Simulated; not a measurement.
# Monolayer WS2 with one Cl in place of S in a 2 × 2 cell: simulated STM

The task: relax monolayer WS2 with one Cl in place of S in a 2 × 2 cell and compute the vacuum tail of its states by energy, as an STM tip samples it.

Method: DFT PBE+D3(BJ), scalar-relativistic, plane waves, PAW.

## Step 1: The starting structure

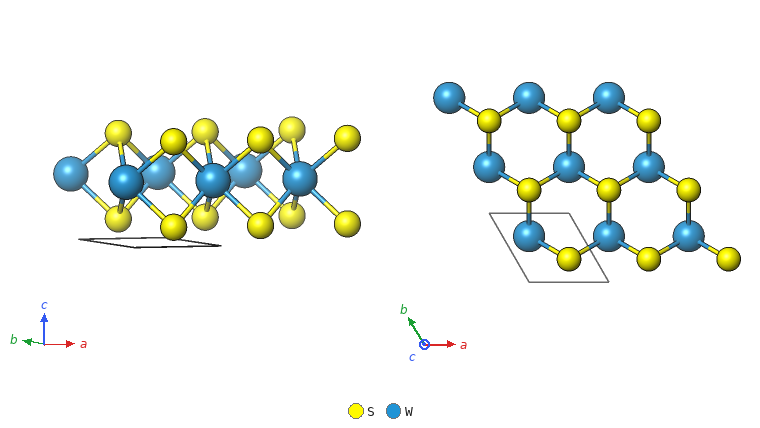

Start, viewed from the side (left, normal up) and from above (right); sulfur yellow, tungsten blue; 3×3 surface cells (two deep in side views), with atoms on the cell's edges repeated; the outline under the slab is one cell, and the vacuum is left out.

Coordinates:

```
CELL_PARAMETERS angstrom
3.18352 0.00000 0.00000
-1.59176 2.75701 0.00000
0.00000 0.00000 23.11892
ATOMIC_POSITIONS crystal
S 0.66667 0.33333 0.43255
W 0.33333 0.66667 0.50000
S 0.66667 0.33333 0.56745
```

Free-standing sheet.

## Step 2: Relaxing the sheet and its cell in the plane

input.yaml reads:

```yaml
crystal:
  lattice:
    - [3.18351636, 0.0, 0.0]
    - [-1.59175818, 2.75700604, 0.0]
    - [0.0, 0.0, 23.1189237369]
  atoms:
    - { symbol: S, position: [0.66666667, 0.33333334, 0.4325460871] }
    - { symbol: W, position: [0.33333333, 0.66666666, 0.5] }
    - { symbol: S, position: [0.66666667, 0.33333334, 0.5674539129] }
basis:
  ecutwfc: 420.0
  fft_grid_basis: typed
kpoints:
  mp_grid: { grid: [12, 12, 1] }
hamiltonian:
  xc: pbe
  dispersion: d3bj
  pseudopotentials: { kind: paw }
scf:
  occupations: { method: gaussian, width: 0.05 }
output:
  forces: true
  eigenvalues: true
  stress: true
efield:
  axis: 3
  dipole_correction: true
  ramp_width: 0.04
relax:
  adjacent_minimum: "off"
  f_tol: 0.02
  max_steps: 60
  cell: { fix: [c, alpha, beta], stress_tol: 0.05 }
```

Run with:

```sh
$ dft run input.yaml --threads 4 --pin off --max-ram 8847MiB --backend cpu --events-out ev --progress --plain --runs-dir out
```

Log:

```text
Warning: RAYON_NUM_THREADS=4 ignored (pool sized by the plan → 4); use --threads N
Engine: dft, aarch64-unknown-linux-gnu
Pseudopotentials: kind: paw
Pseudopotential: S, paw, valence charge 6, recommended cutoff 420 eV (normal), S.paw
Pseudopotential: W, paw, valence charge 14, recommended cutoff 420 eV (normal), W.paw
Functional definition: PBE
  parameter kappa = 0.804
  parameter beta = 0.06672455060314922
  exchange = pbe_x(kappa = kappa, mu = beta*pi^2/3)
  correlation = pbe_c(beta = beta)
Crystal: 3 atoms, lattice volume = 202.914 Å³
Basis set: ecut = 420 eV, 3989 PW (Γ), exchange–correlation on 48×48×320 points (8 copies of the dense FFT grid, shifted against one another)
Bands: 17, of which v1, the nominal top of the filled ones, is band 13 counted from 1 (12 counted from 0)
Symmetry: 6 space group operations
k-points: 19 of 144 (time reversal used)
Non-local potential: S, projectors of the file, l = 0: 2, l = 1: 2, l = 2: 2
Non-local potential: W, projectors of the file, l = 0: 3, l = 1: 2, l = 2: 2, l = 3: 1
PAW form: soft (Blöchl's): semilocal exchange-correlation on the pseudo side does not see the compensation charge
PAW one-centre angular grid: S, 110 points (default); XC on 64 Gauss nodes
PAW one-centre angular grid: W, 590 points (default); XC on 64 Gauss nodes
Initial density: superposition of atomic densities (neutral atoms: chi_scale 0, normalization atom), corrected by the library's trained network
Initial wavefunctions: pseudopotential atomic-orbital guess
Functional: x = pbe(κ = 0.804, μ = 0.2195149727645171), c = pbe(β = 0.06672455060314922)
SCF iter   1: F=—  HF=-12192.347671 eV  |F-HF|=—  |Δ(HF+E_count)|=         —  Δρ=2.94e-3  dr2=2.27e-2  ethr=1.77e-3  p=0.000 e·Å  D=5.03e-14 V/Å  ΔV_dip=-0.00 eV  dr2_dipole=2.30e-8  V_vac-E_F(+/−)=5.15/5.15 eV  ⟨swp⟩=9.5  Hψ=2301  notcnv=0
efield: sawtooth ramp at fractional position 0.9800 (placed from the atoms, in the widest stretch of the axis that holds none; the zero of the levels goes with the place), width 0.0400; the density the first Hamiltonian is built on has a dipole p = 0.000 e·Å; the dipole correction subtracts the counter field D = 5.03e-14 V/Å, which shifts the + side's vacuum level by -0.00 eV against the − side's; the planar-averaged density in the ramp window peaks in size at 1.1e-5 e/Å³
preconditioner: auto → none  [insulator: Δε(μ)=1.738 eV  Ē_g=8.716 eV  σ=0.050 eV  W_gap=1.00  n_scr=14 (ndim 8)  ℏωp=11.1 eV  f_vac=0.705  D(μ)=0.00/eV (n_scr^D=0)  ε∞_Penn≈2.6]
SCF iter   2: F=—  HF=-12192.359843 eV  |F-HF|=—  |Δ(HF+E_count)|=   1.22e-2  Δρ=3.15e-3  dr2=6.67e-2  ethr=8.73e-5  p=0.000 e·Å  D=1.01e-4 V/Å  ΔV_dip=-0.00 eV  dr2_dipole=4.70e-7  V_vac-E_F(+/−)=4.70/4.71 eV  ⟨swp⟩=3.9  Hψ=955  notcnv=0
SCF iter   3: F=—  HF=-12192.350488 eV  |F-HF|=—  |Δ(HF+E_count)|=   9.35e-3  Δρ=1.11e-3  dr2=1.68e-3  ethr=8.73e-5  p=-0.000 e·Å  D=-7.56e-5 V/Å  ΔV_dip=0.00 eV  dr2_dipole=4.02e-7  V_vac-E_F(+/−)=4.93/4.93 eV  ⟨swp⟩=2.7  Hψ=546  notcnv=0
SCF iter   4: F=—  HF=-12192.352316 eV  |F-HF|=—  |Δ(HF+E_count)|=   1.83e-3  Δρ=1.88e-4  dr2=1.28e-4  ethr=6.45e-6  p=0.001 e·Å  D=6.43e-4 V/Å  ΔV_dip=-0.01 eV  dr2_dipole=2.50e-5  V_vac-E_F(+/−)=4.84/4.86 eV  ⟨swp⟩=2.0  Hψ=464  notcnv=0
SCF iter   5: F=—  HF=-12192.352521 eV  |F-HF|=—  |Δ(HF+E_count)|=   2.05e-4  Δρ=2.50e-4  dr2=1.40e-3  ethr=4.91e-7  p=-0.003 e·Å  D=-2.31e-3 V/Å  ΔV_dip=0.05 eV  dr2_dipole=3.16e-4  V_vac-E_F(+/−)=4.86/4.81 eV  ⟨swp⟩=3.5  Hψ=657  notcnv=0
SCF iter   6: F=—  HF=-12192.352365 eV  |F-HF|=—  |Δ(HF+E_count)|=   1.56e-4  Δρ=1.99e-5  dr2=2.57e-6  ethr=4.91e-7  p=-0.000 e·Å  D=-8.14e-5 V/Å  ΔV_dip=0.00 eV  dr2_dipole=4.57e-7  V_vac-E_F(+/−)=4.84/4.84 eV  ⟨swp⟩=2.6  Hψ=460  notcnv=0
SCF iter   7: F=—  HF=-12192.352324 eV  |F-HF|=—  |Δ(HF+E_count)|=   4.15e-5  Δρ=5.71e-6  dr2=1.13e-7  ethr=9.88e-9  p=-0.000 e·Å  D=-1.18e-5 V/Å  ΔV_dip=0.00 eV  dr2_dipole=1.20e-9  V_vac-E_F(+/−)=4.84/4.84 eV  ⟨swp⟩=2.4  Hψ=566  notcnv=0
SCF iter   8: F=-12192.352324 eV  HF=-12192.352324 eV  |F-HF|=2.45e-8  |Δ(HF+E_count)|=  2.15e-10  Δρ=1.91e-6  dr2=5.41e-9  ethr=3.85e-10  p=0.000 e·Å  D=3.36e-6 V/Å  ΔV_dip=-0.00 eV  dr2_dipole=2.50e-10  V_vac-E_F(+/−)=4.84/4.84 eV  ⟨swp⟩=8.4  Hψ=1791  notcnv=0
SCF 1 converged in 8 iterations: F = -12192.352324 eV  dr2 = 5.41e-9
relax step   1: F+E_penalty+E_count = -12192.35232400 eV  Δ(F+E_penalty+E_count) = +0.000e0 eV  max|allowed force component| = 1.609e-1 eV/Å  Δτ_max = 0.0000 Å  P = -0.164 GPa  Ω = 202.914 Å³  fix = [c, alpha, beta]  reactions: c +0.394 GPa  (8 SCF iters, dr2 threshold 1.00e-7 eV, accepted)
[... 16 lines left out ...]
relax step   2: F+E_penalty+E_count = -12192.35224622 eV  Δ(F+E_penalty+E_count) = +7.779e-5 eV  max|allowed force component| = 2.370e-1 eV/Å  Δτ_max = 0.0362 Å  P = +0.008 GPa  Ω = 197.198 Å³  energy of the carried Pulay correction = +2.675e-4 eV  fix = [c, alpha, beta]  (8 SCF iters, dr2 threshold 3.00e-7 eV, rejected (line search))
[... 17 lines left out ...]
relax step   3: F+E_penalty+E_count = -12192.35935530 eV  Δ(F+E_penalty+E_count) = -7.031e-3 eV  max|allowed force component| = 1.498e-3 eV/Å  Δτ_max = 0.0159 Å  P = -0.038 GPa  Ω = 200.117 Å³  energy of the carried Pulay correction = +1.300e-4 eV  fix = [c, alpha, beta]  reactions: c -0.006 GPa  (11 SCF iters, accepted)
[... 12 lines left out ...]
relax step   4: F+E_penalty+E_count = -12192.35941191 eV  Δ(F+E_penalty+E_count) = -5.662e-5 eV  max|allowed force component| = 1.843e-4 eV/Å  Δτ_max = 0.0007 Å  P = +0.000 GPa  Ω = 199.844 Å³  energy of the carried Pulay correction = +1.427e-4 eV  fix = [c, alpha, beta]  reactions: c -0.002 GPa  (7 SCF iters, dr2 threshold 7.26e-9 eV, accepted)
[... 12 lines left out ...]
relax step   5: F+E_penalty+E_count = -12192.35926874 eV  Δ(F+E_penalty+E_count) = +1.432e-4 eV  max|allowed force component| = 2.454e-4 eV/Å  Δτ_max = 0.0000 Å  P = +0.000 GPa  Ω = 199.844 Å³  fix = [c, alpha, beta]  reactions: c -0.002 GPa  stress off target by 1.15e-3 GPa on what of the cell is left free  SCF on the basis re-selected at this cell (its energy is not comparable with the rows above)  (7 SCF iters)
basis re-selected at this cell: Δ(F+E_penalty+E_count) = +1.432e-4 eV, ΔP = -0.000 GPa vs the last step (what re-selecting the basis moved, of the pressure what is left beyond the Pulay correction that the steps carried, after the strain that the cell walked since its last selection, with what the two solves' SCF thresholds leave and, on support functions, any second-order correction that the steps lacked; it is no measure of the basis error at this ecutwfc). This SCF's stress stands 1.15e-3 GPa from its target on what of the cell is left free (relax.cell.stress_tol is 5.00e-2 GPa) and its largest allowed force component is 2.45e-4 eV/Å (relax.f_tol is 2.00e-2 eV/Å): within both
SCF converged after 7 iterations
Free energy (F): -12192.359269 eV
Harris-Foulkes:  -12192.359269 eV  (|F-HF|=1.46e-11)
Internal energy: -12192.359269 eV  (E = F + TS)
E sigma→0 (E₀):  -12192.359269 eV
Fermi energy:    -0.257018 eV
Dipole field:    D = 0.000000 V/Å  (p = 0.000000 e·Å, saw-weighted, corrected)
Work function:   Φ+ = 4.7263 eV   Φ− = 4.7263 eV
Levels:          The Fermi level and band energies are counted from a zero that moves with the ramp; work functions are not
--- Per-component energies (eV) ---
  E_band       = -505.884629
  E_kinetic    = 666.306213
  E_local      = -19486.370709  (includes V_loc(G=0)·N_el)
  E_nonlocal   = 57.290817
  E_hartree    = 9403.471498
  E_xc         = -462.122782
  E_vxc        = -414.961859  (∫ρ·V_xc dr)
  E_paw        = -9763.128155  (= ΣΔE_a)
  E_vpaw       = -135.091939  (= ΣTr[D̂ρ^β])
  E_aug_tail   = -0.000063  (compensation charges beyond the density's cutoff)
  E_efield     = 0.000000  (sawtooth field / dipole correction)
  E_vefield    = 0.000000  (∫n·V_field dr)
  E_ewald      = 7393.124362
  E_disp       = -0.930451  (pairwise vdW)
  E_smearing   = -0.000000  (= −TS)
  E_closure    = 0.000000  (closes the sum)
  Σ components = -12192.359269   (vs F -12192.359269, Δ=0.00e0)
--- Forces (eV/Å), atoms counted from 1 ---
  atom   1  S      0.00000000    -0.00000000    -0.00024541
  atom   2  W      0.00000000     0.00000000     0.00000026
  atom   3  S      0.00000000     0.00000000     0.00024508
  max |Σ_I F_I| component: 7.02e-8 eV/Å
--- Stress (GPa, compression-positive) ---
        0.001150       0.000000      -0.000000
        0.000000       0.001150      -0.000000
       -0.000000      -0.000000      -0.002017
  P = ⅓ Tr σ = 0.0001 GPa (0.001 kbar)
--- Band table (eV; the first three rows and the last of 19) ---
  k-point 0: bands = ["-75.1470", "-39.4418", "-39.2639", "-39.2639", "-16.0474", "-14.4140", "-7.6380", "-4.0317", "-4.0317", "-3.4108", "-2.7839", "-2.7839", "-1.3500", "1.7226", "1.7226", "1.8545", "1.8545"]
  k-point 1: bands = ["-75.1457", "-39.4373", "-39.2886", "-39.2696", "-15.9300", "-14.3701", "-7.4970", "-4.3358", "-3.9163", "-3.7809", "-2.9687", "-2.6224", "-1.3990", "1.5573", "1.6200", "1.7503", "1.9389"]
  k-point 2: bands = ["-75.1423", "-39.4251", "-39.3555", "-39.2852", "-15.5953", "-14.2453", "-7.1176", "-5.0389", "-4.4225", "-3.5987", "-3.3987", "-2.6397", "-1.6410", "1.1253", "1.5271", "1.6314", "2.4321"]
  k-point 18: bands = ["-75.1260", "-39.5315", "-39.4967", "-39.3665", "-13.5283", "-13.4573", "-7.0417", "-6.6176", "-5.7448", "-5.1126", "-4.5051", "-3.6464", "-1.2172", "0.7031", "2.0754", "2.8538", "4.4220"]
--- Relaxed structure (4 steps of the walk, 3 accepted, 1 SCFs on fresh bases) ---
  F+E_penalty+E_count = -12192.35926874 eV   max|allowed force component| = 2.454e-4 eV/Å   (the final SCF, on the basis selected at the relaxed cell)
  cell:  # Å, volume = 199.8442 Å³
    - [3.159342386083139, -1.1129410376848164e-33, -1.8882404738346564e-81]
    - [-1.5796711930415694, 2.736070765600942, -3.571655283727541e-81]
    - [-1.3712537516347165e-80, -3.7867116842979174e-80, 23.1189237369]
  atoms:
    - { symbol: S, position: [0.6666666666666666, 0.3333333333333334, 0.43182769623635403] }
    - { symbol: W, position: [0.3333333333333334, 0.6666666666666669, 0.4999999997045608] }
    - { symbol: S, position: [0.6666666666666666, 0.3333333333333334, 0.5681723040590855] }
```

It took 11 s on 4 threads of Arm Neoverse V1, shared host; peak memory 0.47 GiB.

Relaxation path:

```
step  E - E(step 1) (eV/cell)  largest force component (eV/Å)
   1                   0.0000                          0.1609
   2                   0.0001                          0.2370
   3                  -0.0070                          0.0015
   4                  -0.0071                          0.0002
   5                  -0.0069                          0.0002
```

Step 1 is the start. Step 5 repeats the geometry before it on a plane-wave basis chosen anew for that cell, so its energy need not be comparable with the rows above. Step 2 was tried and not accepted.

|  | before | after | change |
| --- | --- | --- | --- |
| a (Å) | 3.184 | 3.159 | -0.8 % |
| b (Å) | 3.184 | 3.159 | -0.8 % |
| γ (°) | 120.00 | 120.00 | -0.0 % |
| thickness between outer atoms (Å) | 3.119 | 3.152 | +1.1 % |

A dipole layer in the vacuum cancels the field that periodic copies would set up if the slab's two faces differ.

From the log: gap on the mesh 1.92 eV.

## Step 3: The cell for the images

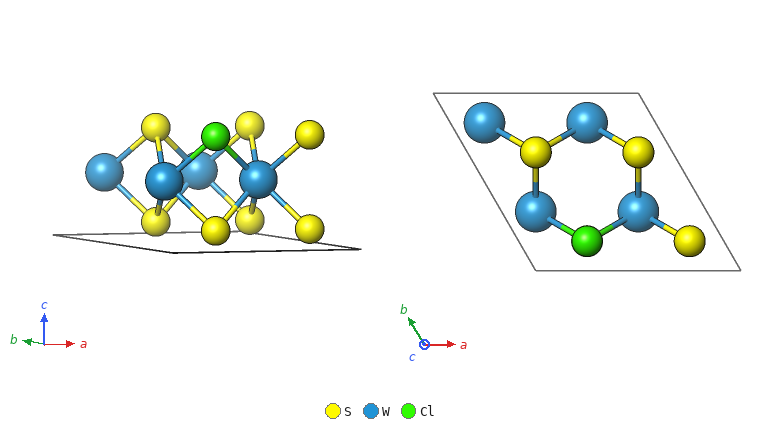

Cl in place of S before relaxation, seen from the side (left, normal up) and from above (right); sulfur yellow, tungsten blue, chlorine green. 1×1 surface cells are drawn, with atoms on the cell's edges repeated; the outline under the slab is one cell, and the vacuum is left out.

[end of part 1 of 3]
